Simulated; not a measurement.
# Run report: Si8N, geometry relaxation (part 1 of 4)

Si8N (slab, 9 atoms in the cell), computed with DFT PBEsol, scalar-relativistic, plane waves, PAW, spin-polarised.

The structure derives from an entry of the Crystallography Open Database. The input holds or restrains some coordinates. Forces given for the steps count only the free coordinates. It belongs to a series of runs on one base structure; here: N put at a hollow Si-Si-Si site.

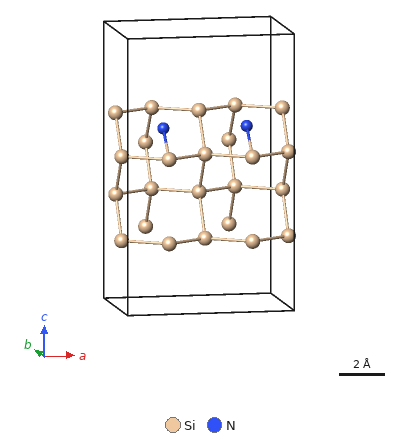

*The structure as given in the input (ball-and-stick view of the 2 × 1 repeat of the cell, with the vacuum cut short, seen slightly off an axis). An atom can appear more than once, as a periodic image.*

### Input
```yaml
crystal:
  lattice:
    - [3.8417168286, 0.0, 0.0]
    - [0.0, 5.4330080418, 0.0]
    - [0.0, 0.0, 24.7625752429]
  atoms:
    - { symbol: Si, position: [0.5, 0.0, 0.3432599363] }
    - { symbol: Si, position: [0.0, 0.25, 0.3432599363] }
    - { symbol: Si, position: [0.0, 0.5, 0.4208309642] }
    - { symbol: Si, position: [0.5, 0.75, 0.4208309642] }
    - { symbol: Si, position: [0.5, 0.0046465373, 0.4984925577] }
    - { symbol: Si, position: [0.0, 0.2453534627, 0.4984925577] }
    - { symbol: Si, position: [0.0, 0.5106580662, 0.5707854222] }
    - { symbol: Si, position: [0.5, 0.7393419338, 0.5707854222] }
    - { symbol: "N", position: [0.5, 0.2535526887, 0.5481706499], spin: 3.0 }
basis:
  ecutwfc: 420
kpoints:
  mp_grid: { grid: [8, 6, 1] }
hamiltonian:
  xc: pbesol
scf:
  occupations: { method: gaussian, width: 0.05 }
output:
  forces: true
  eigenvalues: true
  populations: true
  write_density: true
  write_potential: true
  elf: true
  volumetric_format: npy
magnetization:
  spin_polarized: true
relax:
  adjacent_minimum: "off"
  f_tol: 0.03
  max_steps: 70
  constraints: [{ sites: [0, 1, 2, 3] }]
efield:
  axis: 3
  dipole_correction: true
  ramp_width: 0.04
```

Run on 2 threads of Intel Xeon (Granite Rapids), 32 GiB of memory available, shared host.

Command:
```bash
dft run input.yaml --threads 2 --pin off --max-ram 5120MiB --backend cpu --events-out ev --progress --plain --runs-dir out
```

### Log
```
Engine: dft, x86_64-unknown-linux-gnu
Pseudopotentials: kind: paw
Pseudopotential: Si, paw, valence charge 4, recommended cutoff 420 eV (normal), Si.paw
Pseudopotential: N, paw, valence charge 5, recommended cutoff 420 eV (normal), N.paw
Functional definition: PBEsol
  exchange = pbesol_x
  correlation = pbesol_c
Crystal: 9 atoms, lattice volume = 516.846 Å³
Basis set: ecut = 420 eV, 10101 PW (Γ), exchange–correlation on 54×80×360 points (8 copies of the dense FFT grid, shifted against one another)
Bands: 29, of which v1, the nominal top of the filled ones, is band 19 counted from 1 (18 counted from 0)
Symmetry: 2 space group operations
k-points: 20 of 48 (time reversal used)
Non-local potential: Si, projectors of the file, l = 0: 2, l = 1: 2, l = 2: 2
Non-local potential: N, projectors of the file, l = 0: 2, l = 1: 2, l = 2: 1
PAW form: soft (Blöchl's): semilocal exchange-correlation on the pseudo side does not see the compensation charge
PAW frozen core: Si, regenerated for the run's functional, and the local potential with it (the file was generated under x = pbe(κ = 0.804, μ = 0.2195149727645171), c = pbe(β = 0.06672455060314922))
PAW frozen core: N, regenerated for the run's functional, and the local potential with it (the file was generated under x = pbe(κ = 0.804, μ = 0.2195149727645171), c = pbe(β = 0.06672455060314922))
PAW one-centre angular grid: Si, 110 points (default); XC on 64 Gauss nodes
PAW one-centre angular grid: N, 110 points (default); XC on 64 Gauss nodes
Initial density: superposition of atomic densities (neutral atoms: chi_scale 0, normalization atom)
Starting moments: Σ|m| = 3 μB on 1 of 9 sites
Initial wavefunctions: pseudopotential atomic-orbital guess
Functional: x = pbesol(κ = 0.804, μ = 0.12345679012345678), c = pbesol(β = 0.046)
SCF iter   1: F=—  HF=-5342.990215 eV  |F-HF|=—  |Δ(HF+E_count)|=         —  Δρ=3.30e-2 (↑1.59e-2 ↓3.30e-2)  dr2=1.32e1  dr2_m=1.86e0  M=1.044 μB ∫|m|=1.422 μB  β_m=0.30  ethr=3.10e-3  p=0.000 e·Å  D=1.74e-8 V/Å  ΔV_dip=-0.00 eV  dr2_dipole=6.42e-1  V_vac-E_F(+/−)=6.45/6.45 eV  ⟨swp⟩=10.6  Hψ=8434  notcnv=0  defer=8
efield: sawtooth ramp at fractional position 0.9370 (placed from the atoms, in the widest stretch of the axis that holds none; the zero of the levels goes with the place), width 0.0400; the density the first Hamiltonian is built on has a dipole p = 0.000 e·Å; the dipole correction subtracts the counter field D = 1.74e-8 V/Å, which shifts the + side's vacuum level by -0.00 eV against the − side's; the planar-averaged density in the ramp window peaks in size at 3.6e-8 e/Å³
preconditioner: auto → LDOS  [metal: Δε(μ)=0.047 eV  Ē_g=7.806 eV  σ=0.050 eV  W_gap=0.49  n_scr=44 (ndim 8)  ℏωp=9.7 eV  f_vac=0.585  D(μ)=3.81/eV (n_scr^D=8)]
spin=Collinear: LDOS preconditioning applied to the charge; magnetization (m = ρ↑ − ρ↓) channel mixes plain (no charge-response kernel on spin).
SCF iter   2: F=—  HF=-5342.678548 eV  |F-HF|=—  |Δ(HF+E_count)|=   3.12e-1  Δρ=2.44e-2 (↑1.08e-2 ↓2.44e-2)  dr2=6.39e0  dr2_m=1.06e0  M=0.906 μB ∫|m|=1.250 μB  β_m=0.30  ethr=3.10e-3  p=0.019 e·Å  D=6.70e-3 V/Å  ΔV_dip=-0.17 eV  dr2_dipole=3.66e-1  V_vac-E_F(+/−)=5.80/5.97 eV  ⟨swp⟩=2.8  Hψ=2139  notcnv=0  defer=168  κ⁻¹=1.0e0(r=1)
SCF iter   3: F=—  HF=-5342.349033 eV  |F-HF|=—  |Δ(HF+E_count)|=   3.30e-1  Δρ=1.45e-2 (↑1.45e-2 ↓1.08e-2)  dr2=8.11e-1  dr2_m=7.04e-1  M=0.659 μB ∫|m|=1.022 μB  β_m=0.30  ethr=3.10e-3  p=0.049 e·Å  D=1.71e-2 V/Å  ΔV_dip=-0.42 eV  dr2_dipole=8.75e-2  V_vac-E_F(+/−)=4.53/4.95 eV  ⟨swp⟩=3.2  Hψ=2216  notcnv=0  defer=168  κ⁻¹=1.3e-2(r=2)
SCF iter   4: F=—  HF=-5342.536355 eV  |F-HF|=—  |Δ(HF+E_count)|=   1.87e-1  Δρ=1.16e-2 (↑9.07e-3 ↓1.16e-2)  dr2=1.83e-1  dr2_m=4.86e-1  M=0.547 μB ∫|m|=0.873 μB  β_m=0.30  ethr=2.19e-3  p=0.040 e·Å  D=1.41e-2 V/Å  ΔV_dip=-0.35 eV  dr2_dipole=3.74e-4  V_vac-E_F(+/−)=4.85/5.20 eV  ⟨swp⟩=2.2  Hψ=1849  notcnv=0  defer=168  κ⁻¹=1.8e-3(r=3)
SCF iter   5: F=—  HF=-5342.671748 eV  |F-HF|=—  |Δ(HF+E_count)|=   1.35e-1  Δρ=8.67e-3 (↑7.90e-3 ↓8.67e-3)  dr2=3.31e-2  dr2_m=3.22e-1  M=0.471 μB ∫|m|=0.770 μB  β_m=0.30  ethr=4.93e-4  p=0.042 e·Å  D=1.48e-2 V/Å  ΔV_dip=-0.37 eV  dr2_dipole=1.57e-3  V_vac-E_F(+/−)=4.72/5.08 eV  ⟨swp⟩=1.9  Hψ=1368  notcnv=0  defer=174  κ⁻¹=8.7e-4(r=4)
SCF iter   6: F=—  HF=-5342.768702 eV  |F-HF|=—  |Δ(HF+E_count)|=   9.70e-2  Δρ=6.96e-3 (↑6.96e-3 ↓6.67e-3)  dr2=1.52e-2  dr2_m=2.19e-1  M=0.417 μB ∫|m|=0.681 μB  β_m=0.30  ethr=8.95e-5  p=0.044 e·Å  D=1.53e-2 V/Å  ΔV_dip=-0.38 eV  dr2_dipole=2.51e-3  V_vac-E_F(+/−)=4.62/5.00 eV  ⟨swp⟩=2.4  Hψ=1863  notcnv=0  defer=174  κ⁻¹=1.0e-4(r=5)
SCF iter   7: F=—  HF=-5342.833250 eV  |F-HF|=—  |Δ(HF+E_count)|=   6.45e-2  Δρ=5.67e-3 (↑5.50e-3 ↓5.67e-3)  dr2=1.45e-3  dr2_m=1.48e-1  M=0.384 μB ∫|m|=0.613 μB  β_m=0.30  ethr=4.12e-5  p=0.042 e·Å  D=1.48e-2 V/Å  ΔV_dip=-0.37 eV  dr2_dipole=3.73e-5  V_vac-E_F(+/−)=4.61/4.97 eV  ⟨swp⟩=2.1  Hψ=1916  notcnv=0  defer=174  κ⁻¹=1.3e-5(r=6)
SCF iter   8: F=—  HF=-5342.875842 eV  |F-HF|=—  |Δ(HF+E_count)|=   4.26e-2  Δρ=4.67e-3 (↑4.56e-3 ↓4.67e-3)  dr2=4.45e-4  dr2_m=1.01e-1  M=0.360 μB ∫|m|=0.557 μB  β_m=0.63  ethr=3.92e-6  p=0.041 e·Å  D=1.44e-2 V/Å  ΔV_dip=-0.36 eV  dr2_dipole=6.20e-5  V_vac-E_F(+/−)=4.59/4.95 eV  ⟨swp⟩=2.5  Hψ=1936  notcnv=0  defer=174
Mixer restart at iter 8: flushing history
spin-set hold released at iteration 8 (site moments contracting): the magnetisation degrees of freedom join the quasi-Newton model from the next iteration; the mixer history was flushed
SCF iter   9: F=—  HF=-5342.924957 eV  |F-HF|=—  |Δ(HF+E_count)|=   4.91e-2  Δρ=2.98e-3 (↑2.71e-3 ↓2.98e-3)  dr2=2.49e-3  dr2_m=3.84e-2  M=0.327 μB ∫|m|=0.476 μB  β_m=0.57  ethr=1.20e-6  p=0.040 e·Å  D=1.41e-2 V/Å  ΔV_dip=-0.35 eV  dr2_dipole=6.35e-4  V_vac-E_F(+/−)=4.59/4.94 eV  ⟨swp⟩=3.0  Hψ=2609  notcnv=0  defer=174
density mixer auto → msr1: a metal under ldos (density of states about μ 1.06 of a free-electron gas's, 44 screened modes)
SCF iter  10: F=—  HF=-5342.964564 eV  |F-HF|=—  |Δ(HF+E_count)|=   3.96e-2  Δρ=5.48e-4 (↑3.97e-4 ↓5.48e-4)  dr2=3.01e-3  dr2_m=1.02e-3  M=0.255 μB ∫|m|=0.322 μB  β_m=0.78  ethr=1.20e-6  p=0.038 e·Å  D=1.34e-2 V/Å  ΔV_dip=-0.33 eV  dr2_dipole=9.74e-4  V_vac-E_F(+/−)=4.60/4.93 eV  ⟨swp⟩=4.2  Hψ=3333  notcnv=0  defer=169
SCF iter  11: F=—  HF=-5342.971636 eV  |F-HF|=—  |Δ(HF+E_count)|=   7.07e-3  Δρ=2.12e-4 (↑1.80e-4 ↓2.12e-4)  dr2=3.45e-4  dr2_m=1.53e-4  M=0.255 μB ∫|m|=0.278 μB  β_m=0.89  ethr=1.20e-6  p=0.036 e·Å  D=1.26e-2 V/Å  ΔV_dip=-0.31 eV  dr2_dipole=6.19e-5  V_vac-E_F(+/−)=4.60/4.91 eV  ⟨swp⟩=3.2  Hψ=2544  notcnv=0  defer=159
SCF iter  12: F=—  HF=-5342.972277 eV  |F-HF|=—  |Δ(HF+E_count)|=   6.41e-4  Δρ=1.70e-4 (↑1.18e-4 ↓1.70e-4)  dr2=4.16e-4  dr2_m=8.62e-5  M=0.289 μB ∫|m|=0.298 μB  β_m=0.95  ethr=9.33e-7  p=0.035 e·Å  D=1.24e-2 V/Å  ΔV_dip=-0.31 eV  dr2_dipole=1.20e-4  V_vac-E_F(+/−)=4.60/4.90 eV  ⟨swp⟩=2.1  Hψ=1759  notcnv=0  defer=157
SCF iter  13: F=—  HF=-5342.972735 eV  |F-HF|=—  |Δ(HF+E_count)|=   4.58e-4  Δρ=1.19e-4 (↑8.15e-5 ↓1.19e-4)  dr2=2.81e-4  dr2_m=4.41e-5  M=0.324 μB ∫|m|=0.329 μB  β_m=0.97  ethr=9.33e-7  p=0.034 e·Å  D=1.21e-2 V/Å  ΔV_dip=-0.30 eV  dr2_dipole=9.09e-5  V_vac-E_F(+/−)=4.60/4.90 eV  ⟨swp⟩=2.0  Hψ=1630  notcnv=0  defer=157
SCF iter  14: F=—  HF=-5342.973119 eV  |F-HF|=—  |Δ(HF+E_count)|=   3.84e-4  Δρ=5.49e-5 (↑5.48e-5 ↓5.49e-5)  dr2=4.54e-5  dr2_m=1.09e-5  M=0.375 μB ∫|m|=0.381 μB  β_m=0.96  ethr=7.60e-7  p=0.034 e·Å  D=1.17e-2 V/Å  ΔV_dip=-0.29 eV  dr2_dipole=8.42e-6  V_vac-E_F(+/−)=4.60/4.89 eV  ⟨swp⟩=2.5  Hψ=1732  notcnv=0  defer=157
SCF iter  15: F=—  HF=-5342.973178 eV  |F-HF|=—  |Δ(HF+E_count)|=   5.91e-5  Δρ=2.85e-5 (↑2.52e-5 ↓2.85e-5)  dr2=4.72e-6  dr2_m=2.87e-6  M=0.400 μB ∫|m|=0.405 μB  β_m=0.98  ethr=6.08e-8  p=0.033 e·Å  D=1.16e-2 V/Å  ΔV_dip=-0.29 eV  dr2_dipole=2.11e-7  V_vac-E_F(+/−)=4.60/4.89 eV  ⟨swp⟩=26.2  Hψ=15396  notcnv=0
SCF iter  16: F=—  HF=-5342.973187 eV  |F-HF|=—  |Δ(HF+E_count)|=   9.15e-6  Δρ=2.17e-5 (↑1.93e-5 ↓2.17e-5)  dr2=1.29e-6  dr2_m=1.83e-6  M=0.404 μB ∫|m|=0.409 μB  β_m=0.99  ethr=1.27e-8  p=0.033 e·Å  D=1.16e-2 V/Å  ΔV_dip=-0.29 eV  dr2_dipole=7.18e-8  V_vac-E_F(+/−)=4.60/4.89 eV  ⟨swp⟩=14.8  Hψ=10536  notcnv=0
SCF iter  17: F=—  HF=-5342.973201 eV  |F-HF|=—  |Δ(HF+E_count)|=   1.40e-5  Δρ=1.67e-5 (↑1.44e-5 ↓1.67e-5)  dr2=4.17e-7  dr2_m=1.09e-6  M=0.413 μB ∫|m|=0.418 μB  β_m=1.00  ethr=3.48e-9  p=0.033 e·Å  D=1.16e-2 V/Å  ΔV_dip=-0.29 eV  dr2_dipole=4.54e-9  V_vac-E_F(+/−)=4.60/4.89 eV  ⟨swp⟩=15.5  Hψ=10984  notcnv=0
SCF iter  18: F=—  HF=-5342.973213 eV  |F-HF|=—  |Δ(HF+E_count)|=   1.24e-5  Δρ=1.33e-5 (↑1.14e-5 ↓1.33e-5)  dr2=5.44e-7  dr2_m=7.04e-7  M=0.424 μB ∫|m|=0.428 μB  β_m=1.00  ethr=1.13e-9  p=0.033 e·Å  D=1.16e-2 V/Å  ΔV_dip=-0.29 eV  dr2_dipole=9.56e-8  V_vac-E_F(+/−)=4.60/4.89 eV  ⟨swp⟩=15.9  Hψ=11071  notcnv=0
SCF iter  19: F=—  HF=-5342.973225 eV  |F-HF|=—  |Δ(HF+E_count)|=   1.20e-5  Δρ=7.87e-6 (↑7.87e-6 ↓6.71e-6)  dr2=2.95e-7  dr2_m=2.19e-7  M=0.433 μB ∫|m|=0.437 μB  β_m=1.00  ethr=1.13e-9  p=0.033 e·Å  D=1.16e-2 V/Å  ΔV_dip=-0.29 eV  dr2_dipole=1.27e-9  V_vac-E_F(+/−)=4.60/4.89 eV  ⟨swp⟩=16.3  Hψ=11320  notcnv=0
SCF iter  20: F=—  HF=-5342.973230 eV  |F-HF|=—  |Δ(HF+E_count)|=   4.22e-6  Δρ=4.62e-6 (↑4.62e-6 ↓3.25e-6)  dr2=1.90e-7  dr2_m=5.65e-8  M=0.440 μB ∫|m|=0.444 μB  β_m=0.97  ethr=7.97e-10  p=0.033 e·Å  D=1.16e-2 V/Å  ΔV_dip=-0.29 eV  dr2_dipole=3.78e-9  V_vac-E_F(+/−)=4.60/4.89 eV  ⟨swp⟩=15.8  Hψ=10964  notcnv=0
SCF iter  21: F=—  HF=-5342.973230 eV  |F-HF|=—  |Δ(HF+E_count)|=   6.91e-7  Δρ=2.78e-6 (↑2.78e-6 ↓2.08e-6)  dr2=3.87e-8  dr2_m=2.48e-8  M=0.443 μB ∫|m|=0.446 μB  β_m=0.99  ethr=5.13e-10  p=0.033 e·Å  D=1.16e-2 V/Å  ΔV_dip=-0.29 eV  dr2_dipole=1.39e-9  V_vac-E_F(+/−)=4.60/4.89 eV  ⟨swp⟩=14.2  Hψ=10095  notcnv=0
SCF iter  22: F=-5342.973230 eV  HF=-5342.973230 eV  |F-HF|=1.27e-8  |Δ(HF+E_count)|=   1.91e-7  Δρ=1.12e-6 (↑1.12e-6 ↓1.09e-6)  dr2=1.40e-8  dr2_m=4.66e-9  M=0.443 μB ∫|m|=0.447 μB  ethr=1.05e-10  p=0.033 e·Å  D=1.16e-2 V/Å  ΔV_dip=-0.29 eV  dr2_dipole=1.21e-9  V_vac-E_F(+/−)=4.60/4.89 eV  ⟨swp⟩=12.0  Hψ=8767  notcnv=0
SCF 1 converged in 22 iterations: F = -5342.973230 eV  dr2 = 1.40e-8
  greatest PAW one-centre occupation: 0.839 electrons in one spin orbital (limit 2), on the N atom at site 8 (counted from 0), in its partial waves of l = 0
relax step   1: F+E_penalty+E_count = -5342.97323045 eV  Δ(F+E_penalty+E_count) = +0.000e0 eV  max|allowed force component| = 9.060e-1 eV/Å  Δτ_max = 0.0000 Å  (22 SCF iters, dr2 threshold 2.25e-5 eV, accepted)
Initial density: handed on by an earlier stage of this run
Starting moments: Σ|m| = 3 μB on 1 of 9 sites; this step starts from the density that it was given
Initial wavefunctions: those handed on with the density
iter 1 solved again at ethr=3.92e-4 eV; its pass at ethr=3.10e-3 eV (dr2=1.45e-1 eV) is discarded
```

Time and hardware: the PBEsol relaxation behind this (9 atoms in its input) took 11 min of wall time on 2 threads of Intel Xeon 6975P-C (Granite Rapids). The machine was shared, so the time is rough. The program was a development build.
